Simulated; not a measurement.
# H₂Br (doublet): correlated methods under varied settings at distance Br1–H2 along a hydrogen transfer = 1.695 Å

Aim: run H₂Br (doublet) at one geometry under a spread of methods and options, and see what each costs and gives.

The runs use an electronic-structure code, Gaussian basis; the settings change from run to run.

4 further runs of the same task are left out: 4 that didn't finish.

### Step 1. What is computed

The geometry derives from fragments relaxed apart (PBE0/def2-TZVP) and kept rigid, so it is no stationary point. A hydrogen atom is moved between rigid fragments. No spin-orbit coupling is included. The filled d shell of Br may be among the frozen orbitals whatever the setting's name suggests; the logs give the count.

3 atoms, charge 0, spin multiplicity 2.

Atoms are counted from 1 here; the program's logs count them from 0.

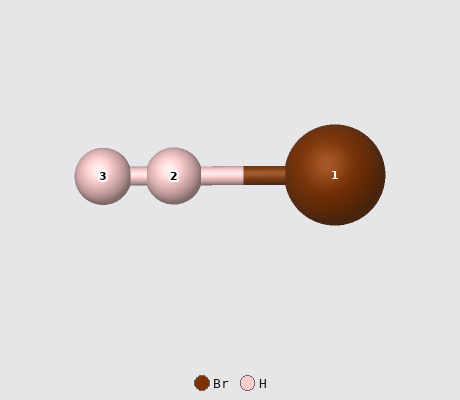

The geometry (bromine brown, hydrogen pink); atoms are numbered from 1 in the order of the file.

Coordinates:

```xyz
3

Br    0.0000    0.0000   -1.3783
H     0.0000    0.0000    0.3167
H     0.0000    0.0000    1.0617
```

### Step 2. CCSD(T) on UHF/def2-mTZVP

Contents of in.yaml:

```yaml
crystal:
  periodic: [false, false, false]
  atoms:
    - {symbol: Br, position_ang: [0.000000, 0.000000, -1.378333]}
    - {symbol: H, position_ang: [0.000000, 0.000000, 0.316667]}
    - {symbol: H, position_ang: [0.000000, 0.000000, 1.061667]}
basis:
  gaussian: {orbitals: def2-mTZVP}
magnetization: {spin_polarized: true, initial_magnetization: 1}
correlation: {method: ccsd_t, electrons: outside_noble_gas}
scf: {lower_state_search: off}
output: {forces: true}
```

Started as:

```
$ dft run in.yaml --threads 1 --pin off --events-out ev --progress --plain --max-ram 2393MiB
```

Standard output, cut to the lines that bear on the results:

```text
Functional definition: HF
  name "HF"
  cite "Fock, Z. Phys. 61, 126 (1930) doi:10.1007/BF01340294"
  parent pbe
[...]
393 factors; integrals over basis functions are off by at most 1.2e-3 eV
[...]
mean field -70028.20759145 eV, -2573.4891621618 hartree, gradient 2.0e-6 eV, S^2 0.772121; 0 other end points of the search recorded, 0 dependent functions left out
14 core orbitals not correlated: weight in the atoms' cores, before any rotation towards them, 1.000 or more for the frozen orbitals, at most 0.000 for the correlated occupied ones
reference -70028.20759145 eV, -2573.4891621618 hartree; 5, 4 occupied and 23, 24 virtual orbitals, 393 factors
second order -3.56502096 eV of doubles, -0.00000000 eV of singles
cycle   1  -3.98016971 eV  change   -4.2e-1 eV  update   4.5e-2
[...]
cycle  11  -4.13566481 eV  change    1.5e-8 eV  update   5.0e-7
perturbative correction -0.07371840 eV, -0.0027091014 hartree
[...]
Total energy: -70032.41697466 eV, -2573.6438541415 hartree
Atom 0 at     0.000000     0.000000    -1.378333 Å, force    -0.000000    -0.000000    -2.107865 eV/Å
Atom 1 at     0.000000     0.000000     0.316667 Å, force     0.000000     0.000000     0.260378 eV/Å
Atom 2 at     0.000000     0.000000     1.061667 Å, force     0.000000    -0.000000     1.847487 eV/Å
Dipole moment:    -0.000000     0.000000     0.202761 e Å
Checks for a lower state left out: starts, cluster_reference, orbital_swaps, neighbouring_geometries, increment
```

It took 1.2 s on 1 thread of Intel Xeon 6975P-C, shared host.

From the report: ⟨S²⟩ of the determinant 0.772 (pure doublet: 0.75); correlation -4.2094 eV; T1 0.011; largest double amplitude 0.06.

### Step 3. HF/def2-SVP

Contents of in.yaml:

```yaml
crystal:
  periodic: [false, false, false]
  atoms:
    - {symbol: Br, position_ang: [0.000000, 0.000000, -1.378333]}
    - {symbol: H, position_ang: [0.000000, 0.000000, 0.316667]}
    - {symbol: H, position_ang: [0.000000, 0.000000, 1.061667]}
basis:
  gaussian: {orbitals: def2-SVP, point_charges: [{charge: 0.50, position_ang: [3.730, -0.866, 0.295]}]}
magnetization: {spin_polarized: true, initial_magnetization: 1}
hamiltonian: {xc: hf}
output: {forces: true, orbitals: {seedname: orbitals}}
```

Same command.

Standard output, cut to the lines that bear on the results:

```text
Functional definition: HF
  name "HF"
  cite "Fock, Z. Phys. 61, 126 (1930) doi:10.1007/BF01340294"
  parent pbe
[...]
410 factors; integrals over basis functions are off by at most 1.2e-3 eV
[...]
mean field -70019.72953250 eV, -2573.1775992422 hartree, gradient 1.5e-5 eV, S^2 0.770270; 0 other end points of the search recorded, 0 dependent functions left out
[...]
reference -70019.72953250 eV, -2573.1775992422 hartree; 19, 18 occupied and 23, 24 virtual orbitals, 410 factors
Total energy: -70019.72953250 eV, -2573.1775992422 hartree
Atom 0 at     0.000000     0.000000    -1.378333 Å, force     0.062481    -0.014506    -2.286986 eV/Å
Atom 1 at     0.000000     0.000000     0.316667 Å, force    -0.019796     0.004596     0.474509 eV/Å
Atom 2 at     0.000000     0.000000     1.061667 Å, force    -0.034953     0.008115     1.847807 eV/Å
Dipole moment:    -0.044334     0.010293     0.145800 e Å
```

Wall time 0.63 s (1 thread of Intel Xeon 6975P-C, shared host).

From the report: ⟨S²⟩ of the determinant 0.770 (pure doublet: 0.75).

### Step 4. BCCD on UHF/cc-pVDZ

Contents of in.yaml:

```yaml
crystal:
  periodic: [false, false, false]
  atoms:
    - {symbol: Br, position_ang: [0.000000, 0.000000, -1.378333]}
    - {symbol: H, position_ang: [0.000000, 0.000000, 0.316667]}
    - {symbol: H, position_ang: [0.000000, 0.000000, 1.061667]}
basis:
  gaussian: {orbitals: cc-pVDZ}
magnetization: {spin_polarized: true, initial_magnetization: 1}
correlation: {method: bccd, electrons: valence}
```

Launched as before.

Standard output, cut to the lines that bear on the results:

```text
Functional definition: HF
  name "HF"
  cite "Fock, Z. Phys. 61, 126 (1930) doi:10.1007/BF01340294"
  parent pbe
[...]
401 factors; integrals over basis functions are off by at most 1.3e-3 eV
[...]
mean field -70027.50086649 eV, -2573.4631904985 hartree, gradient 1.9e-6 eV, S^2 0.770088; 7 other end points of the search recorded, 0 dependent functions left out
determinant -70027.50086649 eV, -2573.4631904985 hartree, with singles and doubles -70031.90506527 eV, -2573.6250418186 hartree
determinant -70026.42341299 eV, -2573.4235948128 hartree, with singles and doubles -70030.79165767 eV, -2573.5841248437 hartree
9 core orbitals not correlated: weight in the atoms' cores, before any rotation towards them, 1.000 or more for the frozen orbitals, at most 0.000 for the correlated occupied ones
reference -70027.50086649 eV, -2573.4631904985 hartree; 10, 9 occupied and 18, 19 virtual orbitals, 401 factors
second order -3.86620401 eV of doubles, -0.00000000 eV of singles
cycle   1  -4.40144194 eV  change    2.8e-3 eV  update   1.6e-3
[...]
cycle   6  -4.40132591 eV  change    2.7e-6 eV  update   1.1e-5
Total energy: -70031.90219240 eV, -2573.6249362424 hartree
```

Run time: 1.6 s. Hardware: 1 thread of Intel Xeon 6975P-C, shared host.

From the report: ⟨S²⟩ of the determinant 0.770 (pure doublet: 0.75); correlation -4.4013 eV; largest double amplitude 0.05.

### Step 5. CCSD on ROHF/STO-3G

Contents of in.yaml:

```yaml
crystal:
  periodic: [false, false, false]
  atoms:
    - {symbol: Br, position_ang: [0.000000, 0.000000, -1.378333]}
    - {symbol: H, position_ang: [0.000000, 0.000000, 0.316667]}
    - {symbol: H, position_ang: [0.000000, 0.000000, 1.061667]}
basis:
  gaussian: {orbitals: STO-3G}
magnetization: {spin_polarized: false, initial_magnetization: 1}
correlation: {method: ccsd, electrons: outside_noble_gas}
output: {forces: true}
```

Same command.

Standard output, cut to the lines that bear on the results:

```text
Functional definition: HF
  name "HF"
  cite "Fock, Z. Phys. 61, 126 (1930) doi:10.1007/BF01340294"
  parent pbe
[...]
197 factors; integrals over basis functions are off by at most 3.7e-5 eV
[...]
mean field -69272.41133256 eV, -2545.7141619447 hartree, gradient 2.8e-6 eV, S^2 0.750000; 7 other end points of the search recorded, 0 dependent functions left out
[...]
determinant -69272.41133256 eV, -2545.7141619447 hartree, with singles and doubles -69273.02551264 eV, -2545.7367326465 hartree
determinant -69271.68414547 eV, -2545.6874383121 hartree, with singles and doubles -69272.17563599 eV, -2545.7055002554 hartree
14 core orbitals not correlated: weight in the atoms' cores, before any rotation towards them, 1.000 or more for the frozen orbitals, at most 0.000 for the correlated occupied ones
reference -69272.41133256 eV, -2545.7141619447 hartree; 5, 4 occupied and 1, 2 virtual orbitals, 197 factors
second order -0.36410525 eV of doubles, -0.03242768 eV of singles
cycle   1  -0.61417140 eV  change    8.7e-6 eV  update   9.5e-6
[...]
cycle   4  -0.61416797 eV  change   -4.9e-7 eV  update   3.0e-7
[...]
Total energy: -69273.02550053 eV, -2545.7367322013 hartree
Atom 0 at     0.000000     0.000000    -1.378333 Å, force    -0.000000     0.000000    -3.187399 eV/Å
Atom 1 at     0.000000     0.000000     0.316667 Å, force    -0.000000    -0.000000     1.605563 eV/Å
Atom 2 at     0.000000     0.000000     1.061667 Å, force     0.000000     0.000000     1.581836 eV/Å
Dipole moment:    -0.000000    -0.000000     0.057447 e Å
```

Wall time 0.66 s (1 thread of Intel Xeon 6975P-C, shared host).

From the report: correlation -0.6142 eV; T1 0.012; largest double amplitude 0.07.

### Step 6. CCSDT on ROHF/6-31G

in.yaml: that of step 5 with these lines changed.

```diff
@@ -7,5 +7,5 @@
 basis:
-  gaussian: {orbitals: STO-3G}
+  gaussian: {orbitals: 6-31G}
 magnetization: {spin_polarized: false, initial_magnetization: 1}
-correlation: {method: ccsd, electrons: outside_noble_gas}
-output: {forces: true}
+correlation: {method: ccsdt, electrons: outside_noble_gas}
+accuracy: high
```

Launched as before.

Standard output, cut to the lines that bear on the results:

```text
Functional definition: HF
  name "HF"
  cite "Fock, Z. Phys. 61, 126 (1930) doi:10.1007/BF01340294"
  parent pbe
[...]
486 factors; integrals over basis functions are off by at most 4.7e-9 eV
[...]
mean field -70018.33140127 eV, -2573.1262188671 hartree, gradient 1.7e-8 eV, S^2 0.750000; 7 other end points of the search recorded, 0 dependent functions left out
[...]
determinant -70018.33140127 eV, -2573.1262188671 hartree, with singles and doubles -70020.04312877 eV, -2573.1891236924 hartree
determinant -70017.32059288 eV, -2573.0890723440 hartree, with singles and doubles -70018.82912262 eV, -2573.1445097892 hartree
14 core orbitals not correlated: weight in the atoms' cores, before any rotation towards them, 1.000 or more for the frozen orbitals, at most 0.000 for the correlated occupied ones
reference -70018.33140127 eV, -2573.1262188671 hartree; 5, 4 occupied and 14, 15 virtual orbitals, 486 factors
second order -1.30566363 eV of doubles, -0.06131465 eV of singles
cycle   1  -1.61614433 eV  change   -2.5e-1 eV  update   4.0e-2
[...]
cycle  19  -1.74922416 eV  change   5.0e-10 eV  update  4.1e-10
Total energy: -70020.08062543 eV, -2573.1905016693 hartree
```

Wall time 2.4 s (1 thread of Intel Xeon 6975P-C, shared host).

From the report: correlation -1.7492 eV; T1 0.018; largest double amplitude 0.06.

### Step 7. CCSD on UHF/pcseg-2

Contents of in.yaml:

```yaml
crystal:
  periodic: [false, false, false]
  atoms:
    - {symbol: Br, position_ang: [0.000000, 0.000000, -1.378333]}
    - {symbol: H, position_ang: [0.000000, 0.000000, 0.316667]}
    - {symbol: H, position_ang: [0.000000, 0.000000, 1.061667]}
basis:
  gaussian: {orbitals: pcseg-2}
magnetization: {spin_polarized: true, initial_magnetization: 1}
correlation: {method: ccsd, electrons: outside_noble_gas}
output: {forces: true}
```

Launched as before.

Standard output, cut to the lines that bear on the results:

```text
Functional definition: HF
  name "HF"
  cite "Fock, Z. Phys. 61, 126 (1930) doi:10.1007/BF01340294"
  parent pbe
[...]
429 factors; integrals over basis functions are off by at most 1.2e-3 eV
[...]
mean field -70028.96650526 eV, -2573.5170517299 hartree, gradient 1.6e-6 eV, S^2 0.773115; 6 other end points of the search recorded, 0 dependent functions left out
determinant -70028.96650526 eV, -2573.5170517299 hartree, with singles and doubles -70034.54511856 eV, -2573.7220619873 hartree
determinant -70027.87508096 eV, -2573.4769426266 hartree, with singles and doubles -70033.39885059 eV, -2573.6799374165 hartree
14 core orbitals not correlated: weight in the atoms' cores, before any rotation towards them, 1.000 or more for the frozen orbitals, at most 0.000 for the correlated occupied ones
reference -70028.96650526 eV, -2573.5170517299 hartree; 5, 4 occupied and 52, 53 virtual orbitals, 429 factors
second order -4.83665683 eV of doubles, -0.00000000 eV of singles
cycle   1  -5.52751450 eV  change   -2.0e-1 eV  update   1.2e-2
[...]
cycle  10  -5.53374011 eV  change   -2.0e-7 eV  update   3.7e-7
[...]
Total energy: -70034.50024537 eV, -2573.7204129282 hartree
Atom 0 at     0.000000     0.000000    -1.378333 Å, force    -0.000000    -0.000000    -1.805987 eV/Å
Atom 1 at     0.000000     0.000000     0.316667 Å, force     0.000000     0.000000     0.180390 eV/Å
Atom 2 at     0.000000     0.000000     1.061667 Å, force    -0.000000    -0.000000     1.625597 eV/Å
Dipole moment:     0.000000    -0.000000     0.170246 e Å
```

It took 6.5 s on 1 thread of Intel Xeon 6975P-C, shared host.

From the report: ⟨S²⟩ of the determinant 0.773 (pure doublet: 0.75); correlation -5.5337 eV; T1 0.011; largest double amplitude 0.06.

### Step 8. CCSDT on ROHF/aug-cc-pVDZ

Contents of in.yaml:

```yaml
crystal:
  periodic: [false, false, false]
  atoms:
    - {symbol: Br, position_ang: [0.000000, 0.000000, -1.378333]}
    - {symbol: H, position_ang: [0.000000, 0.000000, 0.316667]}
    - {symbol: H, position_ang: [0.000000, 0.000000, 1.061667]}
basis:
  gaussian: {orbitals: aug-cc-pVDZ}
magnetization: {spin_polarized: false, initial_magnetization: 1}
correlation: {method: ccsdt, electrons: outside_noble_gas}
scf: {lower_state_search: off}
output: {forces: true}
```

The command is unchanged.

Standard output, cut to the lines that bear on the results:

```text
Functional definition: HF
  name "HF"
  cite "Fock, Z. Phys. 61, 126 (1930) doi:10.1007/BF01340294"
  parent pbe
[...]
882 factors; integrals over basis functions are off by at most 1.9e-7 eV
[...]
mean field -70027.41113617 eV, -2573.4598929700 hartree, gradient 2.0e-6 eV, S^2 0.750000; 0 other end points of the search recorded, 0 dependent functions left out
14 core orbitals not correlated: weight in the atoms' cores, before any rotation towards them, 1.000 or more for the frozen orbitals, at most 0.000 for the correlated occupied ones
reference -70027.41113617 eV, -2573.4598929700 hartree; 5, 4 occupied and 35, 36 virtual orbitals, 882 factors
second order -3.85978150 eV of doubles, -0.09729246 eV of singles
cycle   1  -4.39999845 eV  change   -4.4e-1 eV  update   5.4e-2
[...]
cycle  14  -4.65096911 eV  change   -3.7e-7 eV  update   2.9e-7
[...]
Total energy: -70032.06210527 eV, -2573.6308129321 hartree
Atom 0 at     0.000000     0.000000    -1.378333 Å, force     0.000000    -0.000000    -1.700631 eV/Å
Atom 1 at     0.000000     0.000000     0.316667 Å, force    -0.000000     0.000000    -0.686930 eV/Å
Atom 2 at     0.000000     0.000000     1.061667 Å, force     0.000000    -0.000000     2.387561 eV/Å
Dipole moment:    -0.000000    -0.000000     0.169936 e Å
Checks for a lower state left out: starts, cluster_reference, orbital_swaps, neighbouring_geometries, increment
```

It took 42 s on 1 thread of Intel Xeon 6975P-C, shared host; peak memory 0.98 GiB.

From the report: correlation -4.6510 eV; T1 0.021; largest double amplitude 0.05.

### Step 9. CCSDT on ROHF/cc-pVDZ

in.yaml: that of step 8 with these lines changed.

```diff
@@ -7,6 +7,5 @@
 basis:
-  gaussian: {orbitals: aug-cc-pVDZ}
+  gaussian: {orbitals: cc-pVDZ}
 magnetization: {spin_polarized: false, initial_magnetization: 1}
-correlation: {method: ccsdt, electrons: outside_noble_gas}
-scf: {lower_state_search: off}
+correlation: {method: ccsdt, electrons: valence}
 output: {forces: true}
```

Same command.

Standard output, cut to the lines that bear on the results:

```text
Functional definition: HF
  name "HF"
  cite "Fock, Z. Phys. 61, 126 (1930) doi:10.1007/BF01340294"
  parent pbe
[...]
649 factors; integrals over basis functions are off by at most 2.3e-7 eV
[...]
mean field -70027.32334006 eV, -2573.4566665228 hartree, gradient 1.9e-6 eV, S^2 0.750000; 7 other end points of the search recorded, 0 dependent functions left out
[...]
determinant -70027.32334006 eV, -2573.4566665228 hartree, with singles and doubles -70031.90254619 eV, -2573.6249492440 hartree
determinant -70026.32587697 eV, -2573.4200104302 hartree, with singles and doubles -70030.78938390 eV, -2573.5840412844 hartree
9 core orbitals not correlated: weight in the atoms' cores, before any rotation towards them, 1.000 or more for the frozen orbitals, at most 0.000 for the correlated occupied ones
reference -70027.32334006 eV, -2573.4566665228 hartree; 10, 9 occupied and 18, 19 virtual orbitals, 649 factors
second order -3.96260186 eV of doubles, -0.09553048 eV of singles
cycle   1  -4.44533687 eV  change   -3.8e-1 eV  update   4.6e-2
[...]
cycle  12  -4.64625244 eV  change   -2.6e-7 eV  update   4.3e-7
[...]
Total energy: -70031.96959251 eV, -2573.6274131507 hartree
Atom 0 at     0.000000     0.000000    -1.378333 Å, force    -0.000000     0.000000    -1.774116 eV/Å
Atom 1 at     0.000000     0.000000     0.316667 Å, force     0.000000    -0.000000    -0.553360 eV/Å
Atom 2 at     0.000000     0.000000     1.061667 Å, force    -0.000000     0.000000     2.327475 eV/Å
Dipole moment:     0.000000     0.000000     0.174778 e Å
```

It took 40 s on 1 thread of Intel Xeon 6975P-C, shared host; peak memory 1.2 GiB.

From the report: correlation -4.6463 eV; T1 0.013; largest double amplitude 0.05.

### Step 10. The runs in one table

| level | correlated | functions | energy (eV) | time |
| --- | --- | --- | --- | --- |
| CCSD(T) on UHF/def2-mTZVP | outside noble gas | 42 | -70032.4170 | 1.2 s |
| HF/def2-SVP (beside a point charge) |  | 42 | -70019.7295 | 0.63 s |
| BCCD on UHF/cc-pVDZ | valence | 37 | -70031.9022 | 1.6 s |
| CCSD on ROHF/STO-3G | outside noble gas | 20 | -69273.0255 | 0.66 s |
| CCSDT on ROHF/6-31G | outside noble gas | 33 | -70020.0806 | 2.4 s |
| CCSD on UHF/pcseg-2 | outside noble gas | 71 | -70034.5002 | 6.5 s |
| CCSDT on ROHF/aug-cc-pVDZ | outside noble gas | 54 | -70032.0621 | 42 s |
| CCSDT on ROHF/cc-pVDZ | valence | 37 | -70031.9696 | 40 s |

### Step 11. Outcome

| quantity | value |
| --- | --- |
| runs | 8 |
| quickest | HF/def2-SVP (beside a point charge), 0.63 s |
| slowest | CCSDT on ROHF/aug-cc-pVDZ, 42 s |

What this shows: Total energies in different bases, with other cores or another treatment of relativity can't be set against each other. CCSDT on ROHF/aug-cc-pVDZ took 67 times as long as HF/def2-SVP (beside a point charge); the jobs differ in more than the method.
